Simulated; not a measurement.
**Band gap of SrHfO3 (P4mm) from density functionals to GW**

Aim: the gap of SrHfO3 (P4mm) at several levels of theory on one structure, with the time that each takes.

Calculated with an electronic-structure code; density functionals, hybrids and G0W0, plane waves, PAW.

## 1. Set-up

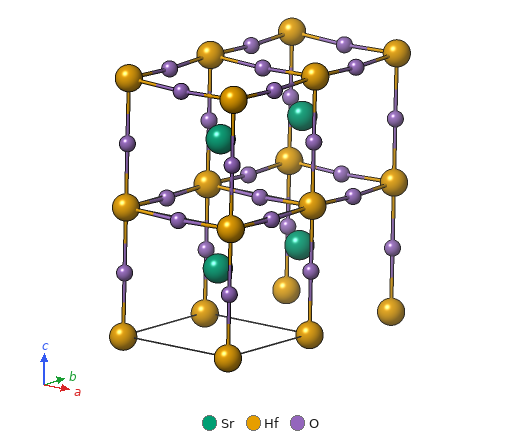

The cell as given, from a free direction (strontium teal, hafnium orange, oxygen purple). 1×2×2 cells are drawn. Some periodic images of atoms are drawn too.

The cell and positions are those that the Materials Project relaxed with its own functionals (PBE, PBE+U or r2SCAN), kept fixed. Spin-orbit coupling is left out unless a step names it.

The logs state that the PAW files were generated under PBE.

## 2. LDA on the 6×6×6 mesh

Levels along a band path and on the mesh show where this functional puts the band edges.

This step: DFT, LDA, plane waves, PAW; PAW set soft_1.

Contents of input.yaml:

```yaml
crystal:
  lattice:
    - [4.138109, 0.0, 0.0]
    - [0.0, 4.138109, 0.0]
    - [0.0, 0.0, 4.146736]
  atoms:
    - { symbol: Sr, position: [0.5, 0.5, 0.514816] }
    - { symbol: Hf, position: [0.0, 0.0, 0.992819] }
    - { symbol: O, position: [0.5, 0.0, 0.975217] }
    - { symbol: O, position: [0.0, 0.5, 0.975217] }
    - { symbol: O, position: [0.0, 0.0, 0.485932] }
kpoints:
  mp_grid: { grid: [6, 6, 6] }
  band_path:
    path:
      - [[0.0, 0.0, 0.0], [0.0, 0.5, 0.0], [0.5, 0.5, 0.0], [0.0, 0.0, 0.0], [0.0, 0.0, 0.5], [0.0, 0.5, 0.5], [0.5, 0.5, 0.5], [0.0, 0.0, 0.5]]
      - [[0.0, 0.5, 0.0], [0.0, 0.5, 0.5]]
      - [[0.5, 0.5, 0.0], [0.5, 0.5, 0.5]]
    npoints: 10
hamiltonian:
  xc: lda
  pseudopotentials: { kind: paw, paw: { folder: soft_1 }, xc_functional: pbe }
scf:
  occupations: { method: fermi_dirac, width: 0.02 }
  n_extra_bands: 5
output:
  eigenvalues: true
  write_density: true
  write_potential: true
  elf: true
  volumetric_format: npy
```

Command:

```bash
dft run input.yaml --threads 3 --pin off --max-ram 92160MiB --backend cuda --events-out ev --progress --plain --runs-dir out --devices 1 --max-vram 13GiB
```

Numbers of over 12 decimals in the logs are rounded to 6 here.

The program printed:

```text
scf.n_extra_bands = 5 over 27 filled bands (N_el = 54.0): the run solves 32 bands
GPUs: using 1 of 1 available (devices: 1).
Engine: dft, x86_64-unknown-linux-gnu
Pseudopotentials: kind: paw
Pseudopotential: Sr, paw, valence charge 10, recommended cutoff 420 eV (normal), soft_1/Sr.paw
Pseudopotential: Hf, paw, valence charge 26, recommended cutoff 420 eV (normal), soft_1/Hf.paw
Pseudopotential: O, paw, valence charge 6, recommended cutoff 420 eV (normal), soft_1/O.paw
Functional definition: SPW92
  exchange = slater_x
  correlation = pw_c
device memory: the entry about to start is reckoned to put 1.9 GiB on a device that reports 47.7 GiB free (of which the cap on the GPU budget leaves the run 13.0 GiB)
GPU FFT provider: cuFFT
GPU libraries: cuBLAS 13.8.2, cuFFT 12.4.0, cuSOLVER 12.3.4
Crystal: 5 atoms, lattice volume = 71.008 Å³
Basis set: ecut = 420 eV, 1357 PW (Γ)
Bands: 32, of which v1, the nominal top of the filled ones, is band 27 counted from 1 (26 counted from 0)
Symmetry: 8 space group operations
Space group: P4mm (ITA 99), of the structure as read, at distance tolerance 4.1e-5 Å
k-points: 40 of 216 (time reversal used)
Non-local potential: Sr, projectors of the file, l = 0: 3, l = 1: 2, l = 2: 2
Non-local potential: Hf, projectors of the file, l = 0: 3, l = 1: 2, l = 2: 2, l = 3: 3
Non-local potential: O, projectors of the file, l = 0: 2, l = 1: 2, l = 2: 1
PAW form: soft (Blöchl's): semilocal exchange-correlation on the pseudo side does not see the compensation charge
PAW frozen core: Sr, regenerated for the run's functional, and the local potential with it (the file was generated under x = pbe(κ = 0.804, μ = 0.219515), c = pbe(β = 0.066725))
PAW frozen core: Hf, regenerated for the run's functional, and the local potential with it (the file was generated under x = pbe(κ = 0.804, μ = 0.219515), c = pbe(β = 0.066725))
PAW frozen core: O, regenerated for the run's functional, and the local potential with it (the file was generated under x = pbe(κ = 0.804, μ = 0.219515), c = pbe(β = 0.066725))
PAW one-centre angular grid: Sr, 110 points (default); XC on 64 Gauss nodes
PAW one-centre angular grid: Hf, 590 points (default); XC on 64 Gauss nodes
PAW one-centre angular grid: O, 110 points (default); XC on 64 Gauss nodes
Initial density: superposition of atomic densities (chi_scale 0.1, normalization cell, long waves kept (reshape's long-wave potential 0.00 eV rms))
Initial wavefunctions: pseudopotential atomic-orbital guess
GPU buffer pool allocated for 27000 grid points (all kernels)
GPU transforms: local potential and band sums: pruned to the plane-wave sphere, on 27×27×27
Functional: x = slater, c = lda
SCF iter   1: F=—  HF=-20598.502620 eV  |F-HF|=—  |Δ(HF+E_count)|=         —  Δρ=9.30e-2  dr2=5.12e0  ethr=3.10e-3  ⟨swp⟩=8.9  Hψ=6397  notcnv=0
preconditioner: auto → Resta (q_TF=auto, 2.607 Å⁻¹)  ε∞=4.8  [insulator: Δε(μ)=2.079 eV  Ē_g=15.088 eV  σ=0.020 eV  W_gap=1.00  n_scr=18 (ndim 8)  ℏωp=29.2 eV  f_vac=0.000  D(μ)=0.00/eV (n_scr^D=0)  ε∞_Penn≈4.8]
SCF iter   2: F=—  HF=-20597.318691 eV  |F-HF|=—  |Δ(HF+E_count)|=    1.18e0  Δρ=3.42e-2  dr2=7.40e-1  ethr=3.10e-3  ⟨swp⟩=3.1  Hψ=2972  notcnv=0  defer=40
SCF iter   3: F=—  HF=-20597.123081 eV  |F-HF|=—  |Δ(HF+E_count)|=   1.96e-1  Δρ=1.84e-2  dr2=2.18e-1  ethr=1.37e-3  ⟨swp⟩=2.0  Hψ=2081  notcnv=0  defer=40
SCF iter   4: F=—  HF=-20597.075914 eV  |F-HF|=—  |Δ(HF+E_count)|=   4.72e-2  Δρ=5.92e-3  dr2=1.48e-2  ethr=4.03e-4  ⟨swp⟩=3.0  Hψ=2652  notcnv=0  defer=40
SCF iter   5: F=—  HF=-20597.078971 eV  |F-HF|=—  |Δ(HF+E_count)|=   3.06e-3  Δρ=2.14e-3  dr2=3.10e-3  ethr=2.73e-5  ⟨swp⟩=2.4  Hψ=2436  notcnv=0  defer=40
SCF iter   6: F=—  HF=-20597.077610 eV  |F-HF|=—  |Δ(HF+E_count)|=   1.36e-3  Δρ=4.43e-4  dr2=1.43e-4  ethr=5.74e-6  ⟨swp⟩=2.0  Hψ=2468  notcnv=0  defer=40
SCF iter   7: F=—  HF=-20597.077697 eV  |F-HF|=—  |Δ(HF+E_count)|=   8.66e-5  Δρ=1.69e-4  dr2=2.01e-5  ethr=2.65e-7  ⟨swp⟩=2.0  Hψ=2320  notcnv=0  defer=40
SCF iter   8: F=—  HF=-20597.077900 eV  |F-HF|=—  |Δ(HF+E_count)|=   2.02e-4  Δρ=6.08e-5  dr2=2.57e-6  ethr=3.73e-8  ⟨swp⟩=2.0  Hψ=2227  notcnv=0  defer=40
SCF iter   9: F=—  HF=-20597.077900 eV  |F-HF|=—  |Δ(HF+E_count)|=   1.93e-7  Δρ=5.72e-5  dr2=1.82e-6  ethr=4.75e-9  ⟨swp⟩=2.0  Hψ=2094  notcnv=0  defer=40
SCF iter  10: F=-20597.077899 eV  HF=-20597.077899 eV  |F-HF|=1.60e-8  |Δ(HF+E_count)|=   3.83e-7  Δρ=9.32e-6  dr2=4.97e-8  ethr=1.85e-10  ⟨swp⟩=9.2  Hψ=5065  notcnv=0
SCF 1 converged in 10 iterations: F = -20597.077899 eV  dr2 = 4.97e-8
[...]
device memory: the entry about to start is reckoned to put 2.7 GiB on a device that reports 52.3 GiB free (of which the cap on the GPU budget leaves the run 13.0 GiB)
NSCF: frozen V_eff on 93 k-points, pencils in batches of 32, up to order 144
SCF converged after 10 iterations
Free energy (F): -20597.077899 eV
Harris-Foulkes:  -20597.077899 eV  (|F-HF|=1.60e-8)
Internal energy: -20597.077899 eV  (E = F + TS)
E sigma→0 (E₀):  -20597.077899 eV
Fermi energy:    11.559495 eV
--- Per-component energies (eV) ---
  E_band       = -186.792703
  E_kinetic    = 1140.064154
  E_local      = -9608.721110  (includes V_loc(G=0)·N_el)
  E_nonlocal   = 478.511797
  E_hartree    = 4368.954266
  E_xc         = -649.432341
  E_vxc        = -682.478760  (∫ρ·V_xc dr)
  E_paw        = -10506.126242  (= ΣΔE_a)
  E_vpaw       = -252.073398  (= ΣTr[D̂ρ^β])
  E_aug_tail   = 0.002434  (compensation charges beyond the density's cutoff)
  E_ewald      = -5823.372846
  E_core_change = 3.041987  (= ΣΔE_core)
  E_smearing   = -0.000000  (= −TS)
  E_closure    = 0.000000  (closes the sum)
  Σ components = -20597.077899   (vs F -20597.077899, Δ=0.00e0)
--- Band table (eV; the first three rows and the last of 40) ---
  k-point 0: bands = [... 23 lower, 8.7714, 9.4893, 9.4893, 9.5126, 13.3495, 13.4279, 13.4279, 14.0693, ... 1 higher]
  k-point 1: bands = [... 23 lower, 8.5766, 8.7290, 9.4182, 9.4182, 13.4600, 14.0499, 14.0499, 14.6427, ... 1 higher]
  k-point 2: bands = [... 23 lower, 8.0303, 8.2611, 9.3381, 9.3381, 13.7187, 15.3349, 15.3349, 15.6387, ... 1 higher]
  k-point 39: bands = [... 23 lower, 6.3021, 9.7123, 9.7380, 9.7380, 15.8637, 15.8637, 15.8800, 17.4412, ... 1 higher]
```

The job ended after 7.1 s (1 × NVIDIA H100 80GB HBM3 (shared by 6 runs) with 3 threads of AMD EPYC 7R13 (Zen 3), shared host; peak memory 0.94 GiB; 7 s of CPU time).

The column dr2 measures how far the density is from self-consistency, as an energy; F and HF (Harris–Foulkes) agree once it is small.

This step gave:

```yaml
filled_bands: 27
gap: 3.611 eV
valence_top_at: A
conduction_bottom_at: Γ
least_direct_gap: 3.837 eV
```

Over mesh and path the gap is 3.611 eV, from k = (0.500, 0.500, 0.500) to k = Γ. The least direct gap found is 3.837 eV, at k = Γ.

## 3. LDA+SOC on the 6×6×6 mesh

This run has two-component orbitals with spin-orbit coupling.

This step: DFT, LDA with spin-orbit coupling, plane waves, PAW; PAW set soft_1.

input.yaml, the sections that differ from step 2:

```yaml
kpoints:
  mp_grid: { grid: [6, 6, 6] }
  band_path:
    path:
      - [0.0, 0.0, 0.0]
      - [0.0, 0.5, 0.0]
      - [0.5, 0.5, 0.0]
      - [0.0, 0.0, 0.5]
      - [0.0, 0.5, 0.5]
      - [0.5, 0.5, 0.5]
    npoints: 1
hamiltonian:
  xc: lda
  pseudopotentials: { kind: paw_fr, paw: { folder: soft_1 }, xc_functional: pbe }
scf:
  occupations: { method: fixed }
  n_extra_bands: 10
magnetization:
  noncollinear: true
  spin_orbit: true
# crystal, output: as in step 2
```

The program printed:

```text
[...]
GPUs: using 1 of 1 available (devices: 1).
[...]
non-collinear run that drives no moment, with spin-orbit: no starting moment large enough to seed its density (crystal.atoms[].spin), no starting occupations that ask for one, no magnetisation constraint and no magnetic field, so the semilocal B_xc is pinned to zero
[...]
GPU FFT provider: cuFFT
GPU libraries: cuBLAS 13.8.2, cuFFT 12.4.0, cuSOLVER 12.3.4
Crystal: 5 atoms, lattice volume = 71.008 Å³
Basis set: ecut = 420 eV, 1357 PW (Γ)
Bands: 64, of which v1, the nominal top of the filled ones, is band 54 counted from 1 (53 counted from 0)
Symmetry: 8 space group operations + 8 with time reversal
[...]
k-points: 40 of 216 (time reversal used)
Projection manifold: j_resolved (fully-relativistic pseudo-atomic orbitals)
[...]
GPU buffer pool allocated for 27000 grid points (all kernels)
[...]
Absolute magnetization: 0.0000 μB (∫|m|)
  site 0: m = (+0.0000, +0.0000, +0.0000) μB, |m| = 0.0000 μB  (R = 1.16 Å)
  site 1: m = (+0.0000, +0.0000, +0.0000) μB, |m| = 0.0000 μB  (R = 0.84 Å)
  site 2: m = (+0.0000, +0.0000, +0.0000) μB, |m| = 0.0000 μB  (R = 0.85 Å)
  site 3: m = (+0.0000, +0.0000, +0.0000) μB, |m| = 0.0000 μB  (R = 0.85 Å)
  site 4: m = (+0.0000, +0.0000, +0.0000) μB, |m| = 0.0000 μB  (R = 0.84 Å)
Free energy (F): -20615.482241 eV
[...]
Internal energy: -20615.482241 eV  (E = F + TS)
E sigma→0 (E₀):  -20615.482241 eV
Fermi energy:    9.735860 eV
[...]
--- Band table (eV; the first three rows and the last of 40) ---
  k-point 0: bands = [... 50 lower, 9.5749, 9.5749, 9.5931, 9.5931, 13.2849, 13.2849, 13.3385, 13.3385, ... 6 higher]
  k-point 1: bands = [... 50 lower, 9.3365, 9.3365, 9.5167, 9.5167, 13.4363, 13.4363, 13.9612, 13.9612, ... 6 higher]
  k-point 2: bands = [... 50 lower, 9.2285, 9.2285, 9.4525, 9.4525, 13.7055, 13.7055, 15.2370, 15.2370, ... 6 higher]
  k-point 39: bands = [... 50 lower, 9.7269, 9.7269, 9.7359, 9.7359, 15.8123, 15.8123, 15.8766, 15.8766, ... 6 higher]
[key lines of the parts left out:]
SCF converged after 11 iterations
Magnetization: |M| = 0.0000 μB,  M = (+0.0000, +0.0000, +0.0000) μB
```

Wall time 12 s (1 × NVIDIA H100 80GB HBM3 (shared by 6 runs) with 3 threads); peak memory 1.1 GiB.

Numbers from this step:

```
gap                  : 3.549 eV
valence top at       : A
conduction bottom at : Γ
least direct gap     : 3.692 eV
```

Over mesh and listed points the gap is 3.549 eV, from k = (0.500, 0.500, 0.500) to k = Γ. The least direct gap found is 3.692 eV, at k = Γ. LDA+SOC against LDA: 3.549 − 3.611 = −0.062 eV, with the same mesh, set of files (read in its fully relativistic form for the spin-orbit run) and cutoff, and both edges at the same k points. The spin-orbit run sees mesh and listed points alone, so its gap is an upper bound: the coupling can move an edge off these points, the more so as this crystal has no centre of inversion, and the change over the zone, its sign included where it is small, is not known.

## 4. HSE06 on the 4×4×4 mesh

HSE06 mixes in a quarter of exact exchange at short range.

This step: DFT, HSE06, plane waves, PAW; PAW set soft_1.

Changes to input.yaml since step 3:

```diff
@@ -12,3 +12,3 @@
 kpoints:
-  mp_grid: { grid: [6, 6, 6] }
+  mp_grid: { grid: [4, 4, 4] }
   band_path:
@@ -23,15 +23,8 @@
 hamiltonian:
-  xc: lda
-  pseudopotentials: { kind: paw_fr, paw: { folder: soft_1 }, xc_functional: pbe }
+  xc: hse06
+  pseudopotentials: { kind: paw, paw: { folder: soft_1 } }
 scf:
   occupations: { method: fixed }
-  n_extra_bands: 10
-magnetization:
-  noncollinear: true
-  spin_orbit: true
+  n_extra_bands: 5
 output:
   eigenvalues: true
-  write_density: true
-  write_potential: true
-  elf: true
-  volumetric_format: npy
```

The program printed:

```text
[...]
GPUs: using 1 of 1 available (devices: 1).
[...]
davidson cushion auto → on  (no smearing: the cushion is to keep the highest requested band from converging to the state above it; pin scf.eigensolver.cushion to override)
[...]
GPU FFT provider: cuFFT
GPU libraries: cuBLAS 13.8.2, cuFFT 12.4.0, cuSOLVER 12.3.4
Crystal: 5 atoms, lattice volume = 71.008 Å³
Basis set: ecut = 420 eV, 1357 PW (Γ)
[...]
Fermi energy:    9.099666 eV
[...]
--- Band table (eV; the first three rows and the last of 18) ---
  k-point 0: bands = [... 23 lower, 8.0540, 8.7643, 8.7643, 8.7817, 14.4296, 14.5055, 14.5055, 15.1578, ... 1 higher]
  k-point 1: bands = [... 23 lower, 7.5624, 7.7133, 8.6368, 8.6368, 14.6807, 15.7890, 15.7890, 16.2842, ... 1 higher]
  k-point 2: bands = [... 23 lower, 7.0501, 7.4270, 8.5642, 8.5642, 15.0025, 17.2587, 17.3903, 17.3903, ... 1 higher]
  k-point 17: bands = [... 23 lower, 5.4690, 9.0737, 9.0997, 9.0997, 16.9497, 16.9497, 16.9684, 18.7817, ... 1 higher]
[key lines of the parts left out:]
Free energy (F): -20980.300247 eV
```

The job ended after 21 s (1 × NVIDIA H100 80GB HBM3 (shared by 6 runs) with 3 threads; peak memory 1.2 GiB).

Numbers from this step:

| Quantity | Value |
| --- | --- |
| gap | 5.330 eV |
| valence top at | A |
| conduction bottom at | Γ |
| least direct gap | 5.648 eV |
| exact-exchange fraction | 0.25 |

Over mesh and listed points the gap is 5.330 eV, from k = (0.500, 0.500, 0.500) to k = Γ. The least direct gap found is 5.648 eV, at k = Γ. HSE06 against LDA: 5.330 − 3.611 = +1.719 eV. The runs also differ in mesh (6×6×6 and 4×4×4), so how much of this comes from the functional alone is not known.

## 5. PBE0 on the 4×4×4 mesh

PBE0 mixes in a quarter of exact exchange at all distances.

This step: DFT, PBE0, plane waves, PAW; PAW set soft_1.

Changes to input.yaml since step 4:

```diff
@@ -23,3 +23,3 @@
 hamiltonian:
-  xc: hse06
+  xc: pbe0
   pseudopotentials: { kind: paw, paw: { folder: soft_1 } }
@@ -30 +30,5 @@
   eigenvalues: true
+  write_density: true
+  write_potential: true
+  elf: true
+  volumetric_format: npy
```

The program printed:

```text
[...]
GPUs: using 1 of 1 available (devices: 1).
[...]
GPU FFT provider: cuFFT
GPU libraries: cuBLAS 13.8.2, cuFFT 12.4.0, cuSOLVER 12.3.4
Crystal: 5 atoms, lattice volume = 71.008 Å³
Basis set: ecut = 420 eV, 1357 PW (Γ)
Bands: 32, of which v1, the nominal top of the filled ones, is band 27 counted from 1 (26 counted from 0)
Symmetry: 8 space group operations
[...]
k-points: 18 of 64 (time reversal used)
[...]
Fermi energy:    8.705480 eV
[...]
--- Band table (eV; the first three rows and the last of 18) ---
  k-point 0: bands = [... 23 lower, 7.6649, 8.3777, 8.3777, 8.3947, 14.7917, 14.8679, 14.8679, 15.4915, ... 1 higher]
  k-point 1: bands = [... 23 lower, 7.1631, 7.3126, 8.2482, 8.2482, 15.0449, 16.1652, 16.1652, 16.6340, ... 1 higher]
  k-point 2: bands = [... 23 lower, 6.6407, 7.0163, 8.1743, 8.1743, 15.3696, 17.6263, 17.7812, 17.7812, ... 1 higher]
  k-point 17: bands = [... 23 lower, 5.0504, 8.6796, 8.7055, 8.7055, 17.3172, 17.3172, 17.3357, 19.1577, ... 1 higher]
[key lines of the parts left out:]
Free energy (F): -20978.087187 eV
```

Run time: 19 s. Hardware: 1 × NVIDIA H100 80GB HBM3 (shared by 6 runs) with 3 threads; peak memory 1.2 GiB.

Numbers from this step:

| Item | Value |
| --- | --- |
| gap | 6.086 eV |
| valence top at | A |
| conduction bottom at | Γ |
| least direct gap | 6.397 eV |
| exact-exchange fraction | 0.25 |

Over mesh and listed points the gap is 6.086 eV, from k = (0.500, 0.500, 0.500) to k = Γ. The least direct gap found is 6.397 eV, at k = Γ. PBE0 against HSE06: 6.086 − 5.330 = +0.756 eV, with the same mesh, files and cutoff, and both edges at the same k points.

## 6. G0W0@LDA, 4×4×4 mesh, 562 empty bands, screening to 230 eV, PAW set soft_1 files

G0W0 replaces the xc potential by a self-energy built once from the orbitals of the start. Levels are corrected in the window of bands that the input names, at points of the mesh.

This step: G0W0 on LDA, plane waves, PAW; PAW set soft_1.

Contents of input.yaml:

```yaml
crystal:
  lattice:
    - [4.138109, 0.0, 0.0]
    - [0.0, 4.138109, 0.0]
    - [0.0, 0.0, 4.146736]
  atoms:
    - { symbol: Sr, position: [0.5, 0.5, 0.514816] }
    - { symbol: Hf, position: [0.0, 0.0, 0.992819] }
    - { symbol: O, position: [0.5, 0.0, 0.975217] }
    - { symbol: O, position: [0.0, 0.5, 0.975217] }
    - { symbol: O, position: [0.0, 0.0, 0.485932] }
kpoints:
  mp_grid: { grid: [4, 4, 4] }
hamiltonian:
  xc: lda
  pseudopotentials: { kind: paw, paw: { folder: soft_1 }, xc_functional: pbe }
scf:
  occupations: { method: fixed }
gw:
  n_empty_bands: 562
  ecut_chi: 230.0
  qp_bands: [v2, c2]
  qp_kpoints: band_edges
  screening: { model: contour_deformation }
```

The program printed:

```text
GPUs: using 1 of 1 available (devices: 1).
[...]
GPU FFT provider: cuFFT
GPU libraries: cuBLAS 13.8.2, cuFFT 12.4.0, cuSOLVER 12.3.4
Crystal: 5 atoms, lattice volume = 71.008 Å³
Basis set: ecut = 420 eV, 1357 PW (Γ)
Bands: 33, of which v1, the nominal top of the filled ones, is band 27 counted from 1 (26 counted from 0)
Symmetry: 8 space group operations
[...]
k-points: 18 of 64 (time reversal used)
[...]
1    29     14.6691   -11.3845    -4.7231   -17.2664  0.8053    15.8423    15.8279  root
[...]
17    26      9.7404   -25.5955     4.1304   -20.6954  0.7473     8.9630     8.9708  root
    17    27      9.7404   -25.5955     4.1304   -20.6954  0.7473     8.9630     8.9708  root
    17    28     15.8641    -7.5520    -4.7284   -13.4330  0.8267    17.0305    17.0168  root
    17    29     15.8641    -7.5520    -4.7284   -13.4330  0.8267    17.0305    17.0168  root
[key lines of the parts left out:]
SCF converged after 10 iterations
Free energy (F): -20597.068840 eV
Fermi energy:    9.740438 eV
```

Wall time 38 s (1 × NVIDIA H100 80GB HBM3 (shared by 6 runs) with 3 threads); peak memory 2.1 GiB.

This step gave:

| Quantity | Value |
| --- | --- |
| bands summed | 589 |
| RPA ε∞ on this mesh (eigenvalues) | 4.391, 4.392, 4.392 |
| plane waves in the screening matrix | 587 |
| G0W0 gap over the corrected points | 5.481 eV |
| k of the valence top | -0.5, -0.5, -0.5 |
| k of the conduction bottom | 0, 0, 0 |
| starting gap on the mesh | 3.607 eV |
| Z at the valence top | 0.7473 |
| Z at the conduction bottom | 0.8231 |
| least direct G0W0 gap over the corrected points | 5.791 eV |

Over 12 of 18 irreducible mesh points the G0W0 gap is 5.481 eV, from k = (-0.500, -0.500, -0.500) to k = Γ. The LDA gap of this run on the mesh is 3.607 eV. The two states that bound the G0W0 gap lie that far apart at the start, so the correction of the gap is 5.481 − 3.607 = +1.874 eV.

(Part 1 of 2 ends here.)

[Paths, hosts, dates, memory and timing lines, banners, echoed tables and standing remarks are left out of the program output.]

[Logs are printed without paths, hosts, clocks, repeated set-up lines and the standing remarks that a program may print on its own settings, such as how far it seeks lower states.]

[Runs of the session that timed out or met a known fault of the program may be left out.]

[Cells called generated may have been cut or substituted from an entry of the Crystallography Open Database or the Materials Project.]

[Hosts, paths, dates, database ids (printed as entryN), source tags and the programs' standing remarks are cut or masked in the printed files.]

[Where an RPA ε∞ is given, it is that of the G0W0 mesh and is not shown converged in it. Names of k-points follow the symmetry that the program found, which can be lower than the space group named. Band edges on a path are those of the sampled points; other points can move an edge, and change direct to indirect where valleys lie close.]

[Hybrid gaps are those of their k-mesh and are not shown converged in it.]
